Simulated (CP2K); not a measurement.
**GFN2-xTB run of AlCl (aluminium monochloride)**

What is the energy change on altering one bond length of AlCl (aluminium monochloride) at GFN2-xTB? 

The results are computed with CP2K 2026.2.

6 further runs of the same task are left out: 3 that didn't finish, 3 set aside as unsound or not needed.

**Experimental background.**

For the free AlCl molecule, ultraviolet absorption in laser-ablated gas cooled by helium puts the A¹Π(v′=0) ← X¹Σ⁺(v=0) Q branch of Al³⁵Cl, a peak of overlapping lines, at 38237.4877 ± 0.0005 cm⁻¹ [1]. Laser-induced fluorescence in a cryogenic buffer-gas beam used the same Q transitions, at a nominal wavelength of 261.5 nm [2]. A Dunham fit to the absorption data, which cover only the 0–0 and 1–1 bands, gives a minimum-to-minimum energy Tₑ of 38253.22 ± 0.02 cm⁻¹ [1]. The Q-branch peak lies about 16 cm⁻¹ below this, chiefly because the zero-point energy is smaller in the A state.

For the A state, the fit gives harmonic frequencies ωₑ of 452.54 ± 0.05 cm⁻¹ (Al³⁵Cl) and 447.19 ± 0.05 cm⁻¹ (Al³⁷Cl) [1]; anharmonicity puts the fundamentals about 11 cm⁻¹ lower. The rotational constants Bₑ are 0.24535 ± 0.00002 and 0.23958 ± 0.00002 cm⁻¹, respectively [1]. The equilibrium bond length is reported as 2.1220 Å [1], but Bₑ implies a bond about 0.002 Å longer, so the third decimal is doubtful.

For the a³Π₁ state, two experimental Tₑ values quoted from earlier work are 24593.84 and 24855.46 cm⁻¹ [1]. Their difference is close to the zero-point energy of the triplet state, so the higher value may refer to its v=0 level, counted from the ground-state minimum, rather than to its own minimum. The same two experiments give a³Π₁–a³Π₀ splittings of 65.84 and 62.36 cm⁻¹, and a³Π₂–a³Π₁ splittings of 64.16 and 64.29 cm⁻¹ [1]; the spread is thus much larger for the lower interval.

Sources

[1] "Spectroscopy on the $A^1\Pi \leftarrow X^1\Sigma^+$ Transition of Buffer-Gas Cooled AlCl" (2021, arXiv:2105.01211)
[2] "Low Duty Cycle Pulsed UV Technique for Spectroscopy of Aluminum Monochloride" (2024, arXiv:2406.03483)

This is context; the session makes no direct comparison.

## (1) The structure to begin with

AlCl: 2 atoms, total charge 0, spin state singlet. As SMILES, `[Al][Cl]`. Geometry: the measured bond length.

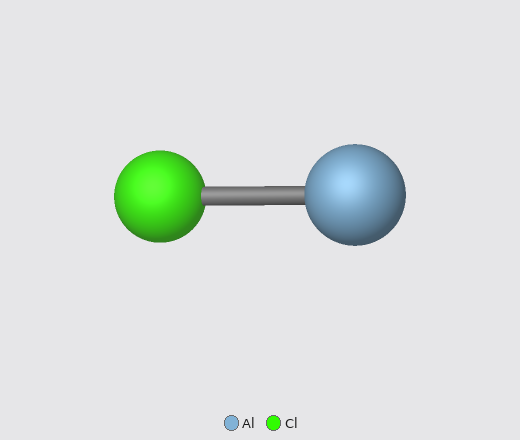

Viewed from a chosen angle; aluminium light blue, chlorine green.

## (2) A single-point energy at GFN2-xTB

File job.inp:

```
&GLOBAL
    PROJECT_NAME job
    RUN_TYPE ENERGY
    PRINT_LEVEL MEDIUM
&END GLOBAL
&FORCE_EVAL
    METHOD QS
    &DFT
        &QS
            METHOD XTB
            EPS_DEFAULT 1.0E-10
            &XTB
                GFN_TYPE TBLITE
                &TBLITE
                    METHOD GFN2
                &END TBLITE
                CHECK_ATOMIC_CHARGES F
            &END XTB
        &END QS
        &POISSON
            PERIODIC NONE
            POISSON_SOLVER ANALYTIC
        &END POISSON
        &SCF
            SCF_GUESS ATOMIC
            EPS_SCF 1.0E-07
            MAX_SCF 150
            ADDED_MOS 4
            &DIAGONALIZATION
                ALGORITHM STANDARD
            &END DIAGONALIZATION
            &MIXING
                METHOD DIRECT_P_MIXING
                ALPHA 0.4
            &END MIXING
            &SMEAR ON
                METHOD FERMI_DIRAC
                ELECTRONIC_TEMPERATURE [K] 300
            &END SMEAR
        &END SCF
        &PRINT
            &MOMENTS
                PERIODIC F
                REFERENCE COM
                MAX_MOMENT 1
            &END MOMENTS
            &MO ON
                ENERGIES T
                OCCUPATION_NUMBERS T
                NDIGITS 6
                &EACH
                    QS_SCF 0
                &END EACH
                ADD_LAST NUMERIC
            &END MO
            &HIRSHFELD OFF
            &END HIRSHFELD
        &END PRINT
    &END DFT
    &SUBSYS
        &CELL
            ABC 16 16 18.1
            PERIODIC NONE
        &END CELL
        &COORD
            SCALED T
            Al   0.50000000   0.50000000   0.44115710
            Cl   0.50000000   0.50000000   0.55884290
        &END COORD
    &END SUBSYS
&END FORCE_EVAL
```

The run is started by

```bash
$ OMP_NUM_THREADS=1 cp2k.psmp -i job.inp -o job.out
```

The program printed:

```text
CP2K| version string:                                       CP2K version 2026.2
[...]
 GLOBAL| Method name                                                        CP2K
[...]
 GLOBAL| Run type                                                         ENERGY
[...]
                             - Atoms:                                          2
[...]
                             - Spherical basis functions:                     18
[...]
 Number of electrons:                                                         10
[...]
  *** SCF run converged in    14 steps ***
[...]
  Fermi energy:                                                -0.26481796733461
[...]
 TB_DIPOLE| Moment [Debye]         -0.00000000      -0.00000000      -2.41243624
 TB_DIPOLE| Derivative [a.u.]       0.00000000       0.00000000       0.00000000
[...]
 ENERGY| Total FORCE_EVAL ( QS ) energy [hartree]             -5.627891045818679
[...]
```

It took 0.89 s on 1 thread of Intel Xeon Platinum 8375C at 2.90GHz (Ice Lake), shared host; peak memory 0.19 GiB.

## (3) The distorted shape

File molecule.inp:

```
&GLOBAL
   PROJECT_NAME molecule
   RUN_TYPE ENERGY
   PRINT_LEVEL MEDIUM
&END GLOBAL
&FORCE_EVAL
   METHOD QUICKSTEP
   &DFT
      &QS
         METHOD XTB
         EPS_DEFAULT 1.0E-10
         &XTB
            GFN_TYPE TBLITE
            &TBLITE
               METHOD GFN2
            &END TBLITE
            CHECK_ATOMIC_CHARGES F
         &END XTB
      &END QS
      &POISSON
         PERIODIC NONE
         POISSON_SOLVER ANALYTIC
      &END POISSON
      &SCF
         SCF_GUESS ATOMIC
         EPS_SCF 1.0E-07
         MAX_SCF 150
         ADDED_MOS 4
         &DIAGONALIZATION
            ALGORITHM STANDARD
         &END DIAGONALIZATION
         &MIXING
            METHOD DIRECT_P_MIXING
            ALPHA 0.4
         &END MIXING
         &SMEAR ON
            METHOD FERMI_DIRAC
            ELECTRONIC_TEMPERATURE [K] 300
         &END SMEAR
      &END SCF
      &PRINT
         &MOMENTS
            PERIODIC F
            REFERENCE COM
            MAX_MOMENT 1
         &END MOMENTS
         &MO ON
            ENERGIES T
            OCCUPATION_NUMBERS T
            NDIGITS 6
            &EACH
               QS_SCF 0
            &END EACH
            ADD_LAST NUMERIC
         &END MO
         &HIRSHFELD OFF
         &END HIRSHFELD
      &END PRINT
   &END DFT
   &SUBSYS
      &CELL
         ABC 16 16 19.2
         PERIODIC NONE
      &END CELL
      &COORD
         SCALED T
         Al   0.50000000   0.50000000   0.41679167
         Cl   0.50000000   0.50000000   0.58320833
      &END COORD
   &END SUBSYS
&END FORCE_EVAL
```

The run is started by

```bash
$ OMP_NUM_THREADS=1 cp2k.psmp molecule.inp > molecule.out
```

The program printed:

```text
CP2K| version string:                                       CP2K version 2026.2
[...]
 GLOBAL| Method name                                                        CP2K
[...]
 GLOBAL| Run type                                                         ENERGY
[...]
                             - Atoms:                                          2
[...]
                             - Spherical basis functions:                     18
[...]
 Number of electrons:                                                         10
[...]
  *** SCF run converged in    72 steps ***
[...]
  Fermi energy:                                                -0.34612953808898
[...]
 TB_DIPOLE| Moment [Debye]         -0.00000000      -0.00000000      -7.22198623
 TB_DIPOLE| Derivative [a.u.]       0.00000000       0.00000000       0.00000000
[...]
 ENERGY| Total FORCE_EVAL ( QS ) energy [hartree]             -5.525808795832740
[...]
```

Run time: 0.97 s. Hardware: 1 thread of Intel Xeon Platinum 8375C at 2.90GHz (Ice Lake), shared host; peak memory 0.19 GiB.

## (4) Results

Level: GFN2-xTB.

| quantity | value |
| --- | --- |
| first shape: total energy | -5.62789 Eh |
| first shape: dipole moment (from atomic charges alone) | 2.41 D |
| first shape: HOMO energy | -8.93 eV |
| first shape: LUMO energy | -6.27 eV |
| first shape: HOMO–LUMO gap | 2.66 eV |
| first shape: dispersion energy | -2.40 kJ/mol |
| distorted shape: total energy | -5.52581 Eh |
| distorted shape: dipole moment (from atomic charges alone) | 7.22 D |
| distorted shape: HOMO energy | -10.11 eV |
| distorted shape: LUMO energy | -8.72 eV |
| distorted shape: HOMO–LUMO gap | 1.39 eV |
| distorted shape: dispersion energy | -2.66 kJ/mol |
| energy change with the Al1–Cl2 bond stretched from 2.130 to 3.195 Å | 2.778 eV |

With the Al1–Cl2 bond stretched from 2.130 to 3.195 Å the energy rises by 2.78 eV (64 kcal/mol). The first shape isn't relaxed at this level, so the change isn't measured from a minimum. The dipole (first shape) comes from point charges on the atoms alone, without atomic dipoles, so it is partial. The dipole (distorted shape) comes from point charges on the atoms alone, without atomic dipoles, so it is partial.
